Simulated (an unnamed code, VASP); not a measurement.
**ZnO: VASP beside the unnamed code**

Wanted: the spread between two codes on one cell, functional and k mesh. The structure shown is the end of the unnamed-code relaxation below.

Program: the unnamed code. Level of theory: plane waves, with VASP 6.6.1 beside it; single point at PBE. Results are calculated unless marked as measured.

**1. The structure**

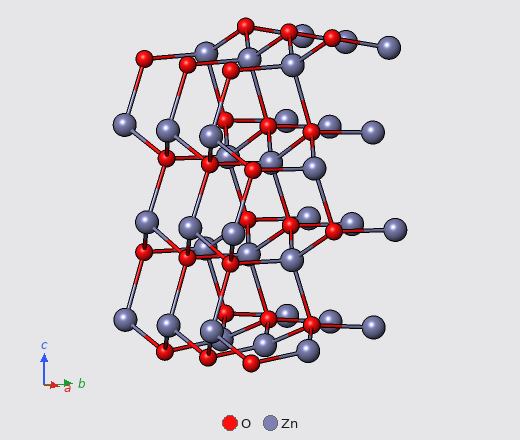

Start, viewed from the side, with the c axis up; oxygen red, zinc blue. 3×1×1 cells are drawn. Some periodic images of atoms are drawn too.

The cell holds 16 atoms: 8 O and 8 Zn. Cell: a = 3.249 Å, b = 5.206 Å, c = 29.380 Å, α = 90.0°, β = 90.0°, γ = 90.0°. It derives from ZnO. Vacuum lies along c.

As a file:

```cif
data_structure
_symmetry_space_group_name_H-M 'P 1'
_symmetry_Int_Tables_number 1
_cell_length_a 3.2493
_cell_length_b 5.2057
_cell_length_c 29.3799
_cell_angle_alpha 90.000
_cell_angle_beta 90.000
_cell_angle_gamma 90.000
_cell_volume 496.96
loop_
_atom_site_label
_atom_site_type_symbol
_atom_site_fract_x
_atom_site_fract_y
_atom_site_fract_z
_atom_site_occupancy
O1 O 0.75000 0.60995 0.66300 1
O2 O 0.25000 0.11772 0.62938 1
O3 O 0.25000 0.61552 0.56536 1
O4 O 0.75000 0.12099 0.53193 1
O5 O 0.75000 0.62099 0.46807 1
O6 O 0.25000 0.11552 0.43464 1
O7 O 0.25000 0.61772 0.37062 1
O8 O 0.75000 0.10995 0.33700 1
Zn9 Zn 0.75000 0.96167 0.65191 1
Zn10 Zn 0.25000 0.49964 0.63321 1
Zn11 Zn 0.25000 0.99542 0.56337 1
Zn12 Zn 0.75000 0.50000 0.53193 1
Zn13 Zn 0.75000 0.00000 0.46807 1
Zn14 Zn 0.25000 0.49542 0.43663 1
Zn15 Zn 0.25000 0.99964 0.36679 1
Zn16 Zn 0.75000 0.46167 0.34809 1
```

**2. The unnamed code: relaxation, PBE**

The unnamed code runs on its default PAW (the set named soft_2) files.

This run makes the geometry at which the two programs are then compared.

Input file input.yaml:

```yaml
crystal:
  lattice:
    - [3.249308, 0.0, 0.0]
    - [0.0, 5.205709, 0.0]
    - [0.0, 0.0, 29.3799442399]
  atoms:
    - { symbol: O, position: [0.75, 0.62099, 0.659631757] }
    - { symbol: Zn, position: [0.75, 0.0, 0.659631757] }
    - { symbol: Zn, position: [0.25, 0.5, 0.627705406] }
    - { symbol: O, position: [0.25, 0.12099, 0.627705406] }
    - { symbol: Zn, position: [0.25, 0.0, 0.563852703] }
    - { symbol: O, position: [0.25, 0.62099, 0.563852703] }
    - { symbol: Zn, position: [0.75, 0.5, 0.531926351] }
    - { symbol: O, position: [0.75, 0.12099, 0.531926351] }
    - { symbol: O, position: [0.75, 0.62099, 0.468073649] }
    - { symbol: Zn, position: [0.75, 0.0, 0.468073649] }
    - { symbol: Zn, position: [0.25, 0.5, 0.436147297] }
    - { symbol: O, position: [0.25, 0.12099, 0.436147297] }
    - { symbol: Zn, position: [0.25, 0.0, 0.372294594] }
    - { symbol: O, position: [0.25, 0.62099, 0.372294594] }
    - { symbol: Zn, position: [0.75, 0.5, 0.340368243] }
    - { symbol: O, position: [0.75, 0.12099, 0.340368243] }
kpoints:
  mp_grid: { grid: [10, 6, 1] }
scf:
  occupations: { method: fermi_dirac, width: 0.02 }
  n_extra_bands: 8
hamiltonian:
  xc: pbe
  pseudopotentials: { kind: paw }
output:
  forces: true
  write_potential: true
  volumetric_format: []
relax:
  f_tol: 0.02
  max_steps: 40
  constraints: [{ sites: [6, 7, 8, 9] }]
```

Launch:

```
$ dft run input.yaml --threads 4 --pin off --max-ram 16384MiB --backend cpu --events-out ev --progress --plain --runs-dir out
```

Numbers of over 12 decimals in the logs are rounded to 6 here.

Output:

```text
scf.n_extra_bands = 8 over 72 filled bands (N_el = 144.0): the run solves 80 bands
Engine: dft, aarch64-unknown-linux-gnu
Pseudopotentials: kind: paw
Pseudopotential: O, paw, valence charge 6, recommended cutoff 420 eV (normal), O.paw
Pseudopotential: Zn, paw, valence charge 12, recommended cutoff 420 eV (normal), Zn.paw
Functional definition: PBE
  parameter kappa = 0.804
  parameter beta = 0.066725
  exchange = pbe_x(kappa = kappa, mu = beta*pi^2/3)
  correlation = pbe_c(beta = beta)
Crystal: 16 atoms, lattice volume = 496.960 Å³
Basis set: ecut = 420 eV, 9769 PW (Γ), exchange–correlation on 48×72×400 points (8 copies of the dense FFT grid, shifted against one another)
Bands: 80, of which v1, the nominal top of the filled ones, is band 72 counted from 1 (71 counted from 0)
Symmetry: 4 space group operations
Space group: Pmc21 (ITA 26), of the structure as read, at distance tolerance 7.9e-5 Å
k-points: 24 of 60 (time reversal used)
Non-local potential: O, projectors of the file, l = 0: 2, l = 1: 2, l = 2: 1
Non-local potential: Zn, projectors of the file, l = 0: 2, l = 1: 2, l = 2: 3, l = 3: 1
PAW form: soft (Blöchl's): semilocal exchange-correlation on the pseudo side does not see the compensation charge
PAW one-centre angular grid: O, 110 points (default); XC on 64 Gauss nodes
PAW one-centre angular grid: Zn, 590 points (default); XC on 64 Gauss nodes
Initial density: superposition of atomic densities (neutral atoms: chi_scale 0, normalization atom), corrected by the library's trained network
Initial wavefunctions: pseudopotential atomic-orbital guess
Functional: x = pbe(κ = 0.804, μ = 0.219515), c = pbe(β = 0.066725)
SCF iter   1: F=—  HF=-31092.225731 eV  |F-HF|=—  |Δ(HF+E_count)|=         —  Δρ=1.37e-3  dr2=7.03e-3  ethr=1.77e-3  ⟨swp⟩=8.4  Hψ=9005  notcnv=0
preconditioner: auto → Resta (q_TF=auto, 2.219 Å⁻¹)  ε∞=4.8  [insulator: Δε(μ)=0.506 eV  Ē_g=10.227 eV  σ=0.020 eV  W_gap=1.00  n_scr=76 (ndim 8)  ℏωp=20.0 eV  f_vac=0.590  D(μ)=0.00/eV (n_scr^D=0)  ε∞_Penn≈4.8  vacuum switching on, ρ_ref=7.6e-3 e/Å³]
SCF iter   2: F=—  HF=-31092.230410 eV  |F-HF|=—  |Δ(HF+E_count)|=   4.68e-3  Δρ=6.54e-4  dr2=1.53e-3  ethr=4.88e-6  ⟨swp⟩=3.0  Hψ=4462  notcnv=0  defer=86
SCF iter   3: F=—  HF=-31092.230781 eV  |F-HF|=—  |Δ(HF+E_count)|=   3.72e-4  Δρ=3.37e-4  dr2=5.02e-4  ethr=1.06e-6  ⟨swp⟩=2.0  Hψ=3548  notcnv=0  defer=86
SCF iter   4: F=—  HF=-31092.230977 eV  |F-HF|=—  |Δ(HF+E_count)|=   1.95e-4  Δρ=8.45e-5  dr2=4.71e-5  ethr=3.49e-7  ⟨swp⟩=2.0  Hψ=3495  notcnv=0  defer=86
SCF iter   5: F=—  HF=-31092.230995 eV  |F-HF|=—  |Δ(HF+E_count)|=   1.87e-5  Δρ=6.57e-5  dr2=2.12e-5  ethr=3.27e-8  ⟨swp⟩=2.0  Hψ=3426  notcnv=0  defer=86
SCF iter   6: F=-31092.230995 eV  HF=-31092.230995 eV  |F-HF|=6.83e-7  |Δ(HF+E_count)|=   1.87e-7  Δρ=2.60e-5  dr2=4.08e-6  ethr=6.94e-9  ⟨swp⟩=11.1  Hψ=20046  notcnv=0
SCF 1 converged in 6 iterations: F = -31092.230995 eV  dr2 = 4.08e-6
  greatest PAW one-centre occupation: 0.988 electrons in one spin orbital (limit 2), on the Zn atom at site 14 (counted from 0), in its partial waves of l = 2
relax step   1: F+E_penalty+E_count = -31092.23099480 eV  Δ(F+E_penalty+E_count) = +0.000e0 eV  max|allowed force component| = 1.276e0 eV/Å  Δτ_max = 0.0000 Å  (6 SCF iters, dr2 threshold 1.00e-5 eV, accepted)
Initial density: handed on by an earlier stage of this run
Initial wavefunctions: those handed on with the density
iter 1 solved again at ethr=7.49e-5 eV; its pass at ethr=3.10e-3 eV (dr2=1.08e-1 eV) is discarded
SCF iter   1: F=—  HF=-31092.626556 eV  |F-HF|=—  |Δ(HF+E_count)|=         —  Δρ=5.14e-3  dr2=1.05e-1  ethr=7.49e-5  ⟨swp⟩=2.1  Hψ=7492  notcnv=0  defer=84
preconditioner: auto → Resta (q_TF=auto, 2.219 Å⁻¹)  ε∞=4.8  [insulator: Δε(μ)=0.649 eV  Ē_g=10.311 eV  σ=0.020 eV  W_gap=1.00  n_scr=76 (ndim 8)  ℏωp=20.0 eV  f_vac=0.594  D(μ)=0.00/eV (n_scr^D=0)  ε∞_Penn≈4.8  vacuum switching on, ρ_ref=7.7e-3 e/Å³]
SCF iter   2: F=—  HF=-31092.601776 eV  |F-HF|=—  |Δ(HF+E_count)|=   2.48e-2  Δρ=2.68e-3  dr2=3.40e-2  ethr=7.27e-5  ⟨swp⟩=2.4  Hψ=2728  notcnv=0  defer=84
SCF iter   3: F=—  HF=-31092.597350 eV  |F-HF|=—  |Δ(HF+E_count)|=   4.43e-3  Δρ=2.26e-3  dr2=2.46e-2  ethr=2.36e-5  ⟨swp⟩=2.2  Hψ=3581  notcnv=0  defer=84
SCF iter   4: F=—  HF=-31092.592029 eV  |F-HF|=—  |Δ(HF+E_count)|=   5.32e-3  Δρ=3.01e-4  dr2=6.56e-4  ethr=1.71e-5  ⟨swp⟩=2.0  Hψ=3728  notcnv=0  defer=84
SCF iter   5: F=—  HF=-31092.592071 eV  |F-HF|=—  |Δ(HF+E_count)|=   4.17e-5  Δρ=2.02e-4  dr2=1.73e-4  ethr=4.56e-7  ⟨swp⟩=2.0  Hψ=3733  notcnv=0  defer=84
SCF iter   6: F=-31092.592024 eV  HF=-31092.592031 eV  |F-HF|=7.07e-6  |Δ(HF+E_count)|=   4.03e-5  Δρ=7.24e-5  dr2=2.35e-5  ethr=6.94e-8  ⟨swp⟩=10.2  Hψ=20643  notcnv=0
SCF 2 converged in 6 iterations: F = -31092.592024 eV  dr2 = 2.35e-5
[...]
SCF 6 converged in 6 iterations: F = -31092.813656 eV  dr2 = 5.37e-8
relax step   6: F+E_penalty+E_count = -31092.81365586 eV  Δ(F+E_penalty+E_count) = -2.003e-4 eV  max|allowed force component| = 1.940e-3 eV/Å  Δτ_max = 0.0051 Å  (6 SCF iters, accepted)
NSCF: frozen V_eff on 24 k-points
the band table was solved once a step of the walk had ended and its energy, with any forces and stress, was formed, with the checks that follow a solve (9239 applications of the Hamiltonian). They found nothing against the state; the energy, forces and stress were not computed again (output.eigenvalues in the input reference)
WARN: The output density's exchange-correlation potential varies sharply where the density is thin. Do not read a vacuum level from v_tot or v_xc, or from such a field of the output density. On a cell that repeats whose density bears no net charge and no dipole along the vacuum's axis use v_es (v_loc + v_h of the components); under efield.dipole_correction with no amplitude use v_es + v_field, which holds any externa [...]
SCF converged after 6 iterations
Free energy (F): -31092.813656 eV
Harris-Foulkes:  -31092.813656 eV  (|F-HF|=7.08e-9)
Internal energy: -31092.813656 eV  (E = F + TS)
E sigma→0 (E₀):  -31092.813656 eV
Fermi energy:    -0.252760 eV
--- Per-component energies (eV) ---
  E_band       = -905.863861
  E_kinetic    = 2442.827188
  E_local      = -227212.451112  (includes V_loc(G=0)·N_el)
  E_nonlocal   = 5336.839879
  E_hartree    = 111597.254465
  E_xc         = -1678.782284
  E_vxc        = -1157.694466  (∫ρ·V_xc dr)
  E_paw        = -15917.158274  (= ΣΔE_a)
  E_vpaw       = -3509.864370  (= ΣTr[D̂ρ^β])
  E_aug_tail   = 0.016618  (compensation charges beyond the density's cutoff)
  E_ewald      = 94338.639864
  E_smearing   = -0.000000  (= −TS)
  E_closure    = -0.000000  (closes the sum)
  Σ components = -31092.813656   (vs F -31092.813656, Δ=0.00e0)
--- Forces (eV/Å), atoms counted from 1 ---
  atom   1  O      0.00000000     0.00193968     0.00015298
  atom   2  Zn     0.00000000    -0.00121418     0.00078555
  atom   3  Zn     0.00000000     0.00021058     0.00007176
  atom   4  O      0.00000000    -0.00092445    -0.00007612
  atom   5  Zn     0.00000000    -0.00096230    -0.00068042
  atom   6  O      0.00000000     0.00064355     0.00152016
  atom   7  Zn     0.00000000     0.17582440     0.36549932
  atom   8  O     -0.00000000    -0.17547470     0.12560716
  atom   9  O     -0.00000000    -0.17547470    -0.12560716
  atom  10  Zn     0.00000000     0.17582440    -0.36549932
  atom  11  Zn     0.00000000    -0.00096230     0.00068042
  atom  12  O      0.00000000     0.00064355    -0.00152016
  atom  13  Zn     0.00000000     0.00021058    -0.00007176
  atom  14  O      0.00000000    -0.00092445     0.00007612
  atom  15  Zn     0.00000000    -0.00121418    -0.00078555
  atom  16  O      0.00000000     0.00193968    -0.00015298
  max |Σ_I F_I| component: 8.51e-5 eV/Å
--- Band table (eV; the first three rows and the last of 24) ---
  k-point 0: bands = [... 68 lower, -1.0884, -1.0212, -0.7450, -0.6985, 0.1895, 1.0563, 2.1744, 3.3534, ... 4 higher]
  k-point 1: bands = [... 68 lower, -1.1335, -1.1000, -0.8121, -0.7618, 0.6844, 1.3577, 2.3350, 3.3970, ... 4 higher]
  k-point 2: bands = [... 68 lower, -1.1323, -1.1039, -0.9667, -0.9168, 1.5934, 2.0574, 2.7844, 3.5006, ... 4 higher]
  k-point 23: bands = [... 68 lower, -2.1549, -2.1549, -1.7129, -1.7129, 4.3361, 4.3361, 4.8763, 4.8763, ... 4 higher]
--- Relaxed structure (6 steps of the walk, 6 accepted, 0 SCFs on fresh bases) ---
  F+E_penalty+E_count = -31092.81365586 eV   max|allowed force component| = 1.940e-3 eV/Å
  atoms:
    - { symbol: O, position: [0.75, 0.609945, 0.662997] }
    - { symbol: Zn, position: [0.75, -0.038333, 0.651914] }
    - { symbol: Zn, position: [0.25, 0.499641, 0.633210] }
    - { symbol: O, position: [0.25, 0.117718, 0.629377] }
    - { symbol: Zn, position: [0.25, -0.00458421, 0.563366] }
    - { symbol: O, position: [0.25, 0.615519, 0.565362] }
    - { symbol: Zn, position: [0.75, 0.5, 0.531926] }
    - { symbol: O, position: [0.75, 0.12099, 0.531926] }
    - { symbol: O, position: [0.75, 0.62099, 0.468074] }
    - { symbol: Zn, position: [0.75, 0.0, 0.468074] }
    - { symbol: Zn, position: [0.25, 0.495416, 0.436634] }
    - { symbol: O, position: [0.25, 0.115519, 0.434638] }
    - { symbol: Zn, position: [0.25, -0.000359253, 0.366790] }
    - { symbol: O, position: [0.25, 0.617718, 0.370623] }
    - { symbol: Zn, position: [0.75, 0.461667, 0.348086] }
    - { symbol: O, position: [0.75, 0.109945, 0.337003] }
```

Wall time 2.7 min (4 threads of Arm Neoverse V1, shared host); peak memory 1.5 GiB.

The column dr2 measures how far the density is from self-consistency, as an energy; F and HF (Harris–Foulkes) agree once it is small.

(Part 1 of 2 ends here.)

[Lines on the potential files, build, host, timing and source positions are cut from VASP's logs without a mark.]

[Logs are printed without paths, hosts, clocks, repeated set-up lines and the standing remarks that a program may print on its own settings, such as how far it seeks lower states.]

[Hosts, paths, dates, database ids (printed as entryN), source tags and the programs' standing remarks are cut or masked in the printed files.]
